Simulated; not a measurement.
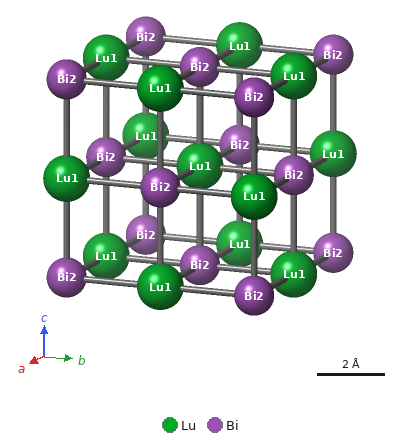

Figure 1. The input geometry (ball-and-stick view of the cell 4 times as large as that of the calculation, set on its symmetry axes, seen slightly off an axis; atoms are numbered from 1 in the order of the input). Near neighbours in the crystal (not all of them lie inside the picture): Lu has 6 Bi at 3.07 Å; Bi has 6 Lu at 3.07 Å.

# Single-point calculation of LuBi

LuBi (Fm-3m, 2 atoms in the cell), computed with DFT, PBEsol, all-electron LAPW, scalar-relativistic; levels and slopes on a fine mesh, independent-particle optical spectra, no spin polarisation.

The structure derives from a Materials Project entry. Figures and captions count atoms from 1; the log counts them from 0 in places.

Input file
```yaml
crystal:
  lattice:
    - [0.0, 3.06631751745, 3.06631751745]
    - [3.06631751745, 0.0, 3.06631751745]
    - [3.06631751745, 3.06631751745, 0.0]
  atoms:
    - { symbol: Lu, position: [0.5, 0.5, 0.5] }
    - { symbol: Bi, position: [0.0, 0.0, 0.0] }
kpoints:
  mp_grid: { grid: [12, 12, 12] }
scf:
  occupations: { method: fermi_dirac, width: 0.1 }
hamiltonian:
  xc: pbesol
  pseudopotentials: { kind: all_electron, lapw: { basis_error: 0.001 } }
output:
  forces: true
  stress: true
  eigenvalues: true
  eigenstates:
    nscf_kmesh: { grid: [16, 16, 16] }
    de_dk: true
    e_range: [-14, 14]
  optics:
    e_range: [0, 20]
    de: 0.2
    sigma: 0.25
    bands: { spectra_wanted_up_to: 20 }
    nscf_kmesh: { grid: [16, 16, 16] }
    drude_damping: 0.1
checkpoint:
  write: ck
  write_wavefunctions: false
```

Machine: 1 thread of Arm Neoverse V1, 24 GiB of memory available, shared host.

Run as:
```bash
dft run input.yaml --threads 1 --pin off --max-ram 3072MiB --backend cpu --events-out ev --progress --plain --runs-dir out
```

Log
```
LAPW: plane waves up to 7.640 Å⁻¹, error target 1.0e-3 eV per atom; small_component_spin mean_spin; Lu in spheres of 1.557 Å, 35 of its electrons in bands, Dirac shells []; Bi in spheres of 1.509 Å, 37 of its electrons in bands, Dirac shells [] (how accurate: hamiltonian.pseudopotentials.lapw.basis_error, Limitations)
Engine: dft, aarch64-unknown-linux-gnu
Pseudopotentials: kind: all_electron
Pseudopotential: Lu, LAPW, valence charge 35, lapw/all_electron/scalar/gaussian/Lu, Koelling and Harmon's equation, gaussian nucleus
Pseudopotential: Bi, LAPW, valence charge 37, lapw/all_electron/scalar/gaussian/Bi, Koelling and Harmon's equation, gaussian nucleus
Functional definition: PBEsol
  exchange = pbesol_x
  correlation = pbesol_c
Crystal: 2 atoms, lattice volume = 57.661 Å³
Basis set: ecut = 222.36156453138173 eV, 411 PW (Γ), exchange–correlation at level 2
Bands: 44, of which v1, the nominal top of the filled ones, is band 36 counted from 1 (35 counted from 0)
Symmetry: 48 space group operations
Space group: Fm-3m (ITA 225), of the structure as read, at distance tolerance 3.9e-5 Å
k-points: 72 of 1728
Non-local potential: Lu, projectors of the file, none
Non-local potential: Bi, projectors of the file, none
Initial density: superposition of atomic densities (chi_scale 0.1, normalization cell, long waves kept (reshape's long-wave potential 0.00 eV rms))
Initial wavefunctions: plane waves of lowest kinetic energy (no species holds an atomic orbital)
Functional: x = pbesol(κ = 0.804, μ = 0.12345679012345678), c = pbesol(β = 0.046)
iter 1 solved again at ethr=6.73e-4 eV; its pass at ethr=1.00e-1 eV (dr2=4.85e-1 eV) is discarded
SCF iter   1: F=—  HF=-981675.298026 eV  |F-HF|=—  |Δ(HF+E_count)|=         —  Δρ=2.02e-2  dr2=4.85e-1  ethr=6.73e-4  ⟨swp⟩=2.1  Hψ=19234  notcnv=0
preconditioner: auto → Kerker (q_TF=auto, 2.831 Å⁻¹)  [metal: Δε(μ)=0.159 eV  Ē_g=17.519 eV  σ=0.100 eV  W_gap=0.34  n_scr=14 (ndim 8)  ℏωp=30.1 eV  f_vac=0.039  D(μ)=0.23/eV (n_scr^D=0)]
SCF iter   2: F=—  HF=-981675.190306 eV  |F-HF|=—  |Δ(HF+E_count)|=   1.08e-1  Δρ=1.40e-2  dr2=2.49e-1  ethr=6.73e-4  ⟨swp⟩=2.0  Hψ=9453  notcnv=0
SCF iter   3: F=—  HF=-981675.174494 eV  |F-HF|=—  |Δ(HF+E_count)|=   1.58e-2  Δρ=1.08e-2  dr2=1.58e-1  ethr=3.45e-4  ⟨swp⟩=2.0  Hψ=9058  notcnv=0
SCF iter   4: F=—  HF=-981675.126634 eV  |F-HF|=—  |Δ(HF+E_count)|=   4.79e-2  Δρ=5.05e-3  dr2=3.77e-2  ethr=2.20e-4  ⟨swp⟩=2.0  Hψ=8774  notcnv=0
SCF iter   5: F=—  HF=-981675.129674 eV  |F-HF|=—  |Δ(HF+E_count)|=         —  Δρ=2.56e-3  dr2=1.06e-2  ethr=5.24e-5  ⟨swp⟩=2.0  Hψ=9352  notcnv=0
the basis was enlarged: its passes take 102.0 KiB over the memory plan, 1 of 1 planned eigensolver slots
iter 6 solved again at ethr=6.28e-7 eV; its pass at ethr=1.48e-5 eV (dr2=4.52e-4 eV) is discarded
SCF iter   6: F=—  HF=-981675.123499 eV  |F-HF|=—  |Δ(HF+E_count)|=   6.18e-3  Δρ=8.42e-4  dr2=4.52e-4  ethr=6.28e-7  ⟨swp⟩=2.0  Hψ=15740  notcnv=0
SCF iter   7: F=—  HF=-981675.123486 eV  |F-HF|=—  |Δ(HF+E_count)|=   1.22e-5  Δρ=4.62e-4  dr2=1.39e-4  ethr=6.27e-7  ⟨swp⟩=2.0  Hψ=9381  notcnv=0
SCF iter   8: F=—  HF=-981675.123498 eV  |F-HF|=—  |Δ(HF+E_count)|=   1.12e-5  Δρ=7.51e-5  dr2=5.81e-6  ethr=1.93e-7  ⟨swp⟩=2.0  Hψ=9381  notcnv=0
SCF iter   9: F=—  HF=-981675.123497 eV  |F-HF|=—  |Δ(HF+E_count)|=   4.75e-7  Δρ=3.41e-5  dr2=1.27e-6  ethr=8.06e-9  ⟨swp⟩=2.0  Hψ=9382  notcnv=0
SCF iter  10: F=—  HF=-981675.123497 eV  |F-HF|=—  |Δ(HF+E_count)|=   3.63e-8  Δρ=1.58e-5  dr2=2.82e-7  ethr=1.76e-9  ⟨swp⟩=2.0  Hψ=9381  notcnv=0
SCF iter  11: F=—  HF=-981675.123497 eV  |F-HF|=—  |Δ(HF+E_count)|=   6.96e-8  Δρ=6.21e-6  dr2=4.20e-8  ethr=3.91e-10  ⟨swp⟩=2.0  Hψ=9381  notcnv=0
SCF iter  12: F=—  HF=-981675.123497 eV  |F-HF|=—  |Δ(HF+E_count)|=   1.40e-9  Δρ=1.93e-6  dr2=2.62e-9  ethr=5.84e-11  ⟨swp⟩=2.0  Hψ=9381  notcnv=0
SCF iter  13: F=—  HF=-981675.123497 eV  |F-HF|=—  |Δ(HF+E_count)|=   1.56e-8  Δρ=1.61e-6  dr2=1.50e-9  ethr=4.98e-12 (applied; sched 3.64e-12)  ⟨swp⟩=2.0  Hψ=9381  notcnv=0
SCF iter  14: F=—  HF=-981675.123497 eV  |F-HF|=—  |Δ(HF+E_count)|=  6.98e-10  Δρ=5.91e-7  dr2=2.29e-10  ethr=4.98e-12 (applied; sched 2.08e-12)  ⟨swp⟩=2.0  Hψ=9381  notcnv=0
SCF iter  15: F=—  HF=-981675.123497 eV  |F-HF|=—  |Δ(HF+E_count)|=  5.82e-10  Δρ=1.88e-7  dr2=2.51e-11  ethr=4.98e-12 (applied; sched 1.00e-12)  ⟨swp⟩=2.0  Hψ=9381  notcnv=0
SCF iter  16: F=-981675.123497 eV  HF=-981675.123497 eV  |F-HF|=1.16e-10  |Δ(HF+E_count)|=  2.33e-10  Δρ=5.36e-8  dr2=1.34e-12  ethr=4.98e-12 (applied; sched 1.00e-12)  ⟨swp⟩=2.0  Hψ=9381  notcnv=0
SCF 1 converged in 16 iterations: F = -981675.123497 eV  dr2 = 1.34e-12
```

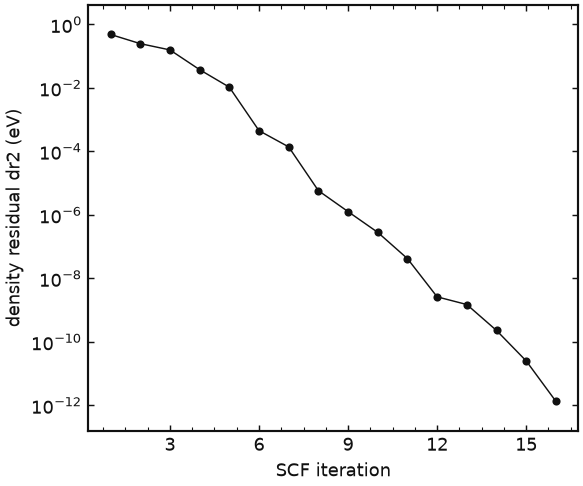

Figure 2. Convergence of the self-consistent field: density residual dr2 against the SCF iteration. The residual falls at every step.

```
NSCF: frozen V_eff on 145 k-points
the basis was enlarged: its passes take 3.3 MiB over the memory plan, 1 of 1 planned eigensolver slots
NSCF: frozen V_eff on 145 k-points
SCF converged after 16 iterations
Free energy (F): -981675.123497 eV
Harris-Foulkes:  -981675.123497 eV  (|F-HF|=1.16e-10)
Internal energy: -981675.113523 eV  (E = F + TS)
E sigma→0 (E₀):  -981675.118510 eV
Entropy (-TS):   -0.009974 eV (-4.987 meV/atom)
Fermi energy:    15.989180 eV
--- Per-component energies (eV) ---
  E_band       = -4249.155278
  E_kinetic    = 1117125.035588
  E_xc         = -18738.679600
  E_electrostatic = -2080061.469511  (all electrons and nuclei)
  E_smearing   = -0.009974  (= −TS)
  E_closure    = -0.000000  (closes the sum)
  E_atoms      = -981664.396995  (free atoms, spherical and without spin; not in F)
  Σ components = -981675.123497   (vs F -981675.123497, Δ=0.00e0)
  Basis errors (estimates in eV, not in F): energy 3.4e-4 per atom: plane waves 3.0e-4 (1.6e-4 summed), levels above the bands 1.7e-37, relativity 2.7e-8, radial functions 3.7e-5, core shells 4.3e-7; eigenvalues (radial functions only) 1.9e-6; not estimated: angular momenta, meshes, grids; target (lapw.basis_error) 1.0e-3; muffin-tin radii Lu 1.557 Å, Bi 1.509 Å
--- Forces (eV/Å), atoms counted from 1 ---
  atom   1  Lu    -0.00000000     0.00000000     0.00000000
  atom   2  Bi     0.00000000     0.00000000    -0.00000000
  max |Σ_I F_I| component: 2.37e-30 eV/Å
--- Stress (GPa, compression-positive) ---
        0.015020       0.000000       0.000000
        0.000000       0.015020      -0.000000
        0.000000      -0.000000       0.015020
  P = ⅓ Tr σ = 0.0150 GPa (0.150 kbar)
--- Band table (eV; the first three rows and the last of 72) ---
  k-point 0: bands = ["-171.3385", "-171.3385", "-171.3385", "-171.3259", "-171.3259", "-136.4705", "-131.6085", "-131.6085", "-131.6085", "-131.6063", "-131.6063", "-131.6063", "-131.6035", "-74.6704", "-74.6704", "-74.6704", "-40.7696", "-11.4342", "-11.4342", "-11.4342", "-6.1482", "-6.1482", "-6.0826", "-6.0826", "-6.0826", "4.1833", "10.4446", "10.4446", "10.4446", "10.4544", "10.4820", "10.4820", "10.4820", "16.9627", "16.9627", "16.9627", "17.1436", "17.1436", "17.1436", "18.0049", "18.0049", "18.2094", "22.1917", "26.3996"]
  k-point 1: bands = ["-171.3385", "-171.3385", "-171.3385", "-171.3259", "-171.3259", "-136.4705", "-131.6085", "-131.6085", "-131.6085", "-131.6063", "-131.6063", "-131.6063", "-131.6035", "-74.6704", "-74.6704", "-74.6704", "-40.7695", "-11.4383", "-11.4358", "-11.4358", "-6.1453", "-6.1453", "-6.0820", "-6.0816", "-6.0816", "4.2541", "10.4440", "10.4467", "10.4467", "10.4552", "10.4810", "10.4810", "10.4821", "15.7514", "16.3431", "16.3431", "17.3315", "17.3315", "17.3702", "18.6222", "18.6222", "19.2286", "22.4386", "25.6547"]
  k-point 2: bands = ["-171.3385", "-171.3385", "-171.3385", "-171.3259", "-171.3259", "-136.4705", "-131.6085", "-131.6085", "-131.6085", "-131.6063", "-131.6063", "-131.6063", "-131.6035", "-74.6704", "-74.6704", "-74.6704", "-40.7693", "-11.4495", "-11.4401", "-11.4401", "-6.1373", "-6.1373", "-6.0802", "-6.0789", "-6.0789", "4.4578", "10.4425", "10.4525", "10.4525", "10.4574", "10.4783", "10.4783", "10.4823", "14.3366", "15.5942", "15.5942", "17.3998", "17.5643", "17.5643", "19.6769", "19.6769", "20.6810", "22.9896", "24.6149"]
  k-point 71: bands = ["-171.3385", "-171.3385", "-171.3385", "-171.3259", "-171.3259", "-136.4705", "-131.6085", "-131.6085", "-131.6085", "-131.6063", "-131.6063", "-131.6063", "-131.6035", "-74.6704", "-74.6704", "-74.6704", "-40.7683", "-11.4673", "-11.4673", "-11.4672", "-6.1465", "-6.1134", "-6.0731", "-6.0731", "-6.0569", "5.5561", "10.4561", "10.4637", "10.4637", "10.4717", "10.4717", "10.4717", "10.4880", "13.1553", "13.1553", "13.2157", "18.3004", "18.3810", "18.3810", "19.6785", "20.1579", "22.9446", "24.0958", "25.0755"]
--- Fermi surface from the table of eigenstates, both spin states counted (twice the sheets' area in a run without spin) ---
  How far the three rows differ hints at the mesh's error and does not bound it.
  reading                E - E_F (eV)   area (Å⁻²)  resistivity times mean free path along x, y, z (Ω·m²), under one mean free path over the surface
  by tetrahedra                0.0385        5.931  5.1549e-15  5.1549e-15  5.1549e-15
  by the states' slopes        0.0232        6.343  4.8195e-15  4.8195e-15  4.8195e-15
  on every second point        0.0797        4.105  7.4472e-15  7.4472e-15  7.4472e-15
```

Key numbers

```csv
quantity,value
outcome,converged
space group (tolerance 0.01 Å),Fm-3m (225)
electrons in bands (core shells apart),72
free energy,−981675.1235 eV
Fermi energy,15.989 eV
pressure,0.02 GPa
largest force (length of the vector),under 0.001 eV/Å
wall time,4.2 min
peak memory,0.59 GiB
```

Remarks

Warnings of the run: the optical spectrum is taken on partly filled bands. Spin–orbit coupling is left out, which matters for Bi.
